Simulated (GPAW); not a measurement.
# Local fields in the response of RbCl

RbCl in the cubic space group Fm3̄m, with a = 6.548 Å. The response was computed with PBE in GPAW, with local fields in the random-phase approximation (RPA), on a mesh of 9 × 9 × 9 k-points, with Lorentzian lines of 0.30 eV full width, widened afterwards by a Gaussian of 0.44 eV to dampen the ripples of the k-mesh.

The dashed curve comes from the same bands and matrix elements, but takes the inner field as uniform.

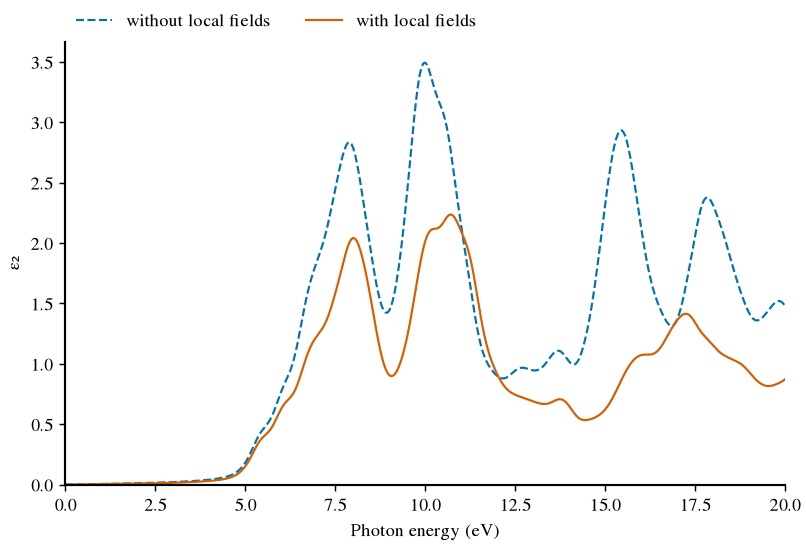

Local fields take the electrons' dielectric constant ε∞ from 2.60 to 2.20, a change of −15.5 %. Over the range shown they shrink the area under ε₂ by 35 %.

Weak waves in the curves can still stem from the k-mesh. No excitons are included, and in a crystal with so wide a gap they dominate the measured onset. The gap of PBE is as a rule too small: direct transitions that show just above it here may need more energy in the real crystal.

Wall times in the study that this comes from, which may hold more runs than are used here (GPAW, PBE, RbCl, 2 atoms, cutoff 500 eV), all on 1 thread of Arm Neoverse V2, shared host:

| run | k-mesh | local-field cutoff | wall time |
| --- | --- | --- | --- |
| SCF | 6×6×6 | – | 4.7 s |
| states at fixed density | 9×9×9 | – | 56 s |
| dielectric function | 9×9×9 | 60 eV | 8 s |

Each time is that of one step. Some steps read the files of earlier runs, which need not all be listed here.
